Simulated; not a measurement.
# P2H3 (quartet): one geometry, many settings

What do other methods and options give for P2H3 (quartet) at this geometry, and how long do they take?

Computed with an electronic-structure code, Gaussian basis. Level: the settings change from run to run.

25 further runs of the same task are left out: 11 that didn't finish, 14 set aside as unsound or not needed.

### 1 The geometry

The geometry is a PBE0/def2-TZVP stationary point (not a proven minimum) of the parent state, kept for this charge and spin.

5 atoms, charge 0, spin multiplicity 4.

Atoms are counted from 1 here; the program's logs count them from 0.

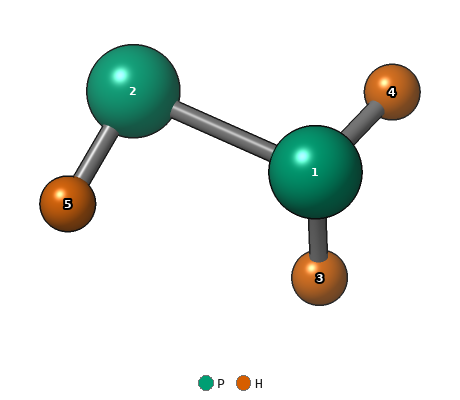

The geometry (phosphorus teal, hydrogen orange); atoms are numbered from 1 in the order of the file.

### 2 NEVPT2(5,4)/cc-pVDZ

in.yaml

```yaml
crystal:
  periodic: [false, false, false]
  atoms:
    - {symbol: P, position_ang: [0.093115, 0.049154, 1.058475]}
    - {symbol: P, position_ang: [-0.044225, -0.081602, -1.105068]}
    - {symbol: H, position_ang: [-1.047425, 0.851426, 1.327277]}
    - {symbol: H, position_ang: [-0.541730, -1.184578, 1.348326]}
    - {symbol: H, position_ang: [0.086751, 1.330267, -1.243818]}
basis:
  gaussian: {orbitals: cc-pVDZ}
magnetization: {spin_polarized: false, initial_magnetization: 3}
correlation: {method: sc_nevpt2, electrons: outside_noble_gas, active_space: {window: {electrons: 5, orbitals: 4}, states: [{multiplicity: 4, weights: [0.5, 1, 1, 1]}]}}
scf: {lower_state_search: light}
```

Started as:

```sh
$ dft run in.yaml --threads 1 --pin off --events-out ev --progress --plain --max-ram 2393MiB
```

Standard output:

```text
Functional definition: HF
  name "HF"
  cite "Fock, Z. Phys. 61, 126 (1930) doi:10.1007/BF01340294"
  parent pbe
  exchange = exact_x
  correlation = 0
986 factors; integrals over basis functions are off by at most 1.8e-7 eV
mean field evaluation 1: about -18584.3588 eV, gradient 1.0e1 eV
mean field evaluation 2: about -18584.4231 eV, gradient 1.0e1 eV
mean field evaluation 4: about -18585.5280 eV, gradient 1.4e0 eV
mean field evaluation 8: about -18585.5580 eV, gradient 2.4e-1 eV
mean field evaluation 16: about -18584.7443 eV, gradient 5.4e0 eV
mean field evaluation 32: about -18585.4671 eV, gradient 1.0e0 eV
mean field -18585.56015383 eV, -683.0067379080 hartree, gradient 3.5e-6 eV, S^2 3.750000; 4 other end points of the search recorded, 0 dependent functions left out
reference -18585.56015383 eV, -683.0067379080 hartree; 18, 15 occupied and 33, 36 virtual orbitals, 986 factors
state -18585.20870272 eV, -682.9938223180 hartree
state -18583.17372327 eV, -682.9190382026 hartree
state -18580.98411104 eV, -682.8385714374 hartree
state -18576.90019646 eV, -682.6884903448 hartree
state -18585.20870272 eV, -682.9938223180 hartree; corrected -18591.64522177 eV, -683.2303600302 hartree
state -18583.17372327 eV, -682.9190382026 hartree; corrected -18589.88910177 eV, -683.1658238105 hartree
state -18580.98411104 eV, -682.8385714374 hartree; corrected -18587.74840508 eV, -683.0871546582 hartree
state -18576.90019646 eV, -682.6884903448 hartree; corrected -18583.72538587 eV, -682.9393114294 hartree
Total energy: -18587.76728674 eV, -683.0878485466 hartree
```

Run time: 12 s. Hardware: 1 thread of Intel Xeon at 2.50GHz, shared host.

From the report: 4 determinants; active occupations (of the averaged states) 1.29, 1.29, 1.29, 1.14.

### 3 CASSCF(7,8)/6-31G

Changes to in.yaml since step 2:

```diff
@@ -9,5 +9,4 @@
 basis:
-  gaussian: {orbitals: cc-pVDZ}
+  gaussian: {orbitals: 6-31G}
 magnetization: {spin_polarized: false, initial_magnetization: 3}
-correlation: {method: sc_nevpt2, electrons: outside_noble_gas, active_space: {window: {electrons: 5, orbitals: 4}, states: [{multiplicity: 4, weights: [0.5, 1, 1, 1]}]}}
-scf: {lower_state_search: light}
+correlation: {active_space: {window: {electrons: 7, orbitals: 8}}}
```

Launched as before.

Standard output:

```text
Functional definition: HF
  name "HF"
  cite "Fock, Z. Phys. 61, 126 (1930) doi:10.1007/BF01340294"
  parent pbe
  exchange = exact_x
  correlation = 0
376 factors; integrals over basis functions are off by at most 2.5e-4 eV
mean field evaluation 1: about -18581.3255 eV, gradient 1.0e1 eV
mean field evaluation 2: about -18581.3364 eV, gradient 1.0e1 eV
mean field evaluation 4: about -18582.3219 eV, gradient 9.7e-1 eV
mean field evaluation 8: about -18582.3411 eV, gradient 5.2e-2 eV
mean field evaluation 16: about -18581.2498 eV, gradient 5.2e0 eV
mean field -18582.34114411 eV, -682.8884414830 hartree, gradient 2.8e-6 eV, S^2 3.750000; 2 other end points of the search recorded, 0 dependent functions left out
reference -18582.34114411 eV, -682.8884414830 hartree; 18, 15 occupied and 14, 17 virtual orbitals, 376 factors
state -18583.40690527 eV, -682.9276074830 hartree
Total energy: -18583.40690527 eV, -682.9276074830 hartree
```

Wall time 14 s (1 thread of Intel Xeon at 2.50GHz, shared host).

From the report: 1,568 determinants; active occupations 1.97, 1.97, 1.00, 1.00, 1.00, 0.03, 0.03, 0.00.

### 4 HF/def2-mTZVP

Changes to in.yaml since step 3:

```diff
@@ -9,4 +9,7 @@
 basis:
-  gaussian: {orbitals: 6-31G}
-magnetization: {spin_polarized: false, initial_magnetization: 3}
-correlation: {active_space: {window: {electrons: 7, orbitals: 8}}}
+  gaussian: {orbitals: def2-mTZVP}
+magnetization: {spin_polarized: true, initial_magnetization: 3}
+hamiltonian: {xc: hf}
+accuracy: high
+scf: {lower_state_search: full}
+output: {orbitals: {seedname: orbitals}}
```

Same command.

Standard output:

```text
Functional definition: HF
  name "HF"
  cite "Fock, Z. Phys. 61, 126 (1930) doi:10.1007/BF01340294"
  parent pbe
  exchange = exact_x
  correlation = 0
1016 factors; integrals over basis functions are off by at most 4.0e-9 eV
mean field evaluation 1: about -18584.4901 eV, gradient 8.8e0 eV
mean field evaluation 2: about -18584.4988 eV, gradient 8.8e0 eV
mean field evaluation 4: about -18585.7127 eV, gradient 1.2e0 eV
mean field evaluation 8: about -18585.7677 eV, gradient 1.7e-1 eV
mean field evaluation 16: about -18585.7780 eV, gradient 1.9e-8 eV
mean field evaluation 32: about -18585.2325 eV, gradient 2.5e0 eV
mean field evaluation 64: about -18581.2996 eV, gradient 1.1e1 eV
mean field evaluation 96: about -18585.7643 eV, gradient 2.3e-1 eV
mean field evaluation 128: about -18584.4901 eV, gradient 8.8e0 eV
mean field evaluation 160: about -18585.7780 eV, gradient 2.8e-6 eV
mean field evaluation 192: about -18584.6888 eV, gradient 5.4e0 eV
mean field evaluation 224: about -18585.7780 eV, gradient 1.5e-3 eV
mean field evaluation 256: about -18585.7780 eV, gradient 2.7e-8 eV
mean field evaluation 288: about -18585.7406 eV, gradient 2.2e-1 eV
mean field evaluation 320: about -18539.3023 eV, gradient 7.3e1 eV
mean field -18585.77797695 eV, -683.0147427602 hartree, gradient 3.3e-8 eV, S^2 3.775959; 11 other end points of the search recorded, 0 dependent functions left out
reference -18585.77797695 eV, -683.0147427602 hartree; 18, 15 occupied and 35, 38 virtual orbitals, 1016 factors
Total energy: -18585.77797695 eV, -683.0147427602 hartree
```

Wall time 23 s (1 thread of Intel Xeon at 2.50GHz, shared host).

From the report: ⟨S²⟩ of the determinant 3.776 (pure quartet: 3.75).

### 5 CASSCF(7,5)/cc-pVDZ

Changes to in.yaml since step 4:

```diff
@@ -9,7 +9,5 @@
 basis:
-  gaussian: {orbitals: def2-mTZVP}
-magnetization: {spin_polarized: true, initial_magnetization: 3}
-hamiltonian: {xc: hf}
+  gaussian: {orbitals: cc-pVDZ, fitting: {mean_field: def2-universal-jkfit}}
+magnetization: {spin_polarized: false, initial_magnetization: 3}
+correlation: {active_space: {window: {electrons: 7, orbitals: 5}}}
 accuracy: high
-scf: {lower_state_search: full}
-output: {orbitals: {seedname: orbitals}}
```

Launched as before.

Standard output:

```text
Functional definition: HF
  name "HF"
  cite "Fock, Z. Phys. 61, 126 (1930) doi:10.1007/BF01340294"
  parent pbe
  exchange = exact_x
  correlation = 0
310 factors; integrals over basis functions are off by at most 4.0e-1 eV
mean field evaluation 1: about -18584.4103 eV, gradient 1.0e1 eV
mean field evaluation 2: about -18585.3741 eV, gradient 3.4e0 eV
mean field evaluation 4: about -18585.5505 eV, gradient 6.2e-1 eV
mean field evaluation 8: about -18585.5588 eV, gradient 1.4e-8 eV
mean field evaluation 16: about -18585.5564 eV, gradient 2.1e-1 eV
mean field -18585.55881046 eV, -683.0066885403 hartree, gradient 1.4e-8 eV, S^2 3.750000; 4 other end points of the search recorded, 0 dependent functions left out
reference -18585.55881046 eV, -683.0066885403 hartree; 18, 15 occupied and 33, 36 virtual orbitals, 310 factors
state -18585.60598142 eV, -683.0084220409 hartree
Total energy: -18585.60598142 eV, -683.0084220409 hartree
```

It took 23 s on 1 thread of Intel Xeon at 2.50GHz, shared host.

From the report: 10 determinants; active occupations 2.00, 2.00, 1.00, 1.00, 1.00.

### 6 CASSCF(9,6)/cc-pVDZ

Changes to in.yaml since step 5:

```diff
@@ -9,5 +9,6 @@
 basis:
-  gaussian: {orbitals: cc-pVDZ, fitting: {mean_field: def2-universal-jkfit}}
+  gaussian: {orbitals: cc-pVDZ}
 magnetization: {spin_polarized: false, initial_magnetization: 3}
-correlation: {active_space: {window: {electrons: 7, orbitals: 5}}}
+correlation: {active_space: {window: {electrons: 9, orbitals: 6}}}
 accuracy: high
+output: {forces: true}
```

Launched as before.

Standard output:

```text
Functional definition: HF
  name "HF"
  cite "Fock, Z. Phys. 61, 126 (1930) doi:10.1007/BF01340294"
  parent pbe
  exchange = exact_x
  correlation = 0
1148 factors; integrals over basis functions are off by at most 3.5e-9 eV
mean field evaluation 1: about -18584.3422 eV, gradient 1.0e1 eV
mean field evaluation 2: about -18584.4242 eV, gradient 1.0e1 eV
mean field evaluation 4: about -18585.5279 eV, gradient 1.4e0 eV
mean field evaluation 8: about -18585.5579 eV, gradient 2.4e-1 eV
mean field evaluation 16: about -18585.5602 eV, gradient 6.8e-8 eV
mean field evaluation 32: about -18584.9276 eV, gradient 5.4e0 eV
mean field -18585.56015390 eV, -683.0067379106 hartree, gradient 6.8e-8 eV, S^2 3.750000; 4 other end points of the search recorded, 0 dependent functions left out
reference -18585.56015390 eV, -683.0067379106 hartree; 18, 15 occupied and 33, 36 virtual orbitals, 1148 factors
state -18585.61487320 eV, -683.0087488077 hartree
the calculation of the forces begins
Total energy: -18585.61487320 eV, -683.0087488077 hartree
Atom 0 at     0.093115     0.049154     1.058475 Å, force    -0.073325     0.327010     7.175834 eV/Å
Atom 1 at    -0.044225    -0.081602    -1.105068 Å, force    -0.672714    -0.121624    -7.082912 eV/Å
Atom 2 at    -1.047425     0.851426     1.327277 Å, force     0.103429    -0.016058    -0.045258 eV/Å
Atom 3 at    -0.541730    -1.184578     1.348326 Å, force     0.394355     0.053731    -0.002079 eV/Å
Atom 4 at     0.086751     1.330267    -1.243818 Å, force     0.248255    -0.243058    -0.045585 eV/Å
Dipole moment:    -0.023869     0.039876     0.092744 e Å
```

It took 45 s on 1 thread of Intel Xeon at 2.50GHz, shared host.

From the report: 20 determinants; active occupations 2.00, 2.00, 2.00, 1.00, 1.00, 1.00.

### 7 All runs side by side

Where basis and cores are those of an earlier UCCSDT(Q)/cc-pVDZ run (-18593.0466 eV), and the state is the same kind, the miss against it is given.

```
                                       level         correlated  functions  energy (eV)  from UCCSDT(Q) (meV)  time
NEVPT2(5,4)/cc-pVDZ (mean of several states)  outside noble gas         51  -18587.7673                        12 s
                           CASSCF(7,8)/6-31G                            32  -18583.4069                        14 s
                               HF/def2-mTZVP                            53  -18585.7780                        23 s
                         CASSCF(7,5)/cc-pVDZ                            51  -18585.6060                7440.7  23 s
                         CASSCF(9,6)/cc-pVDZ                            51  -18585.6149                7431.8  45 s
```

### 8 What came out

```
quantity                                               value
    runs                                                   5
quickest  NEVPT2(5,4)/cc-pVDZ (mean of several states), 12 s
 slowest                           CASSCF(9,6)/cc-pVDZ, 45 s
```

**Reading.** Total energies in different bases, with other cores or another treatment of relativity can't be set against each other. CASSCF(9,6)/cc-pVDZ took 4 times as long as NEVPT2(5,4)/cc-pVDZ (mean of several states); the jobs differ in more than the method. Hartree-Fock, CASSCF and CASCI lack dynamic correlation by design.
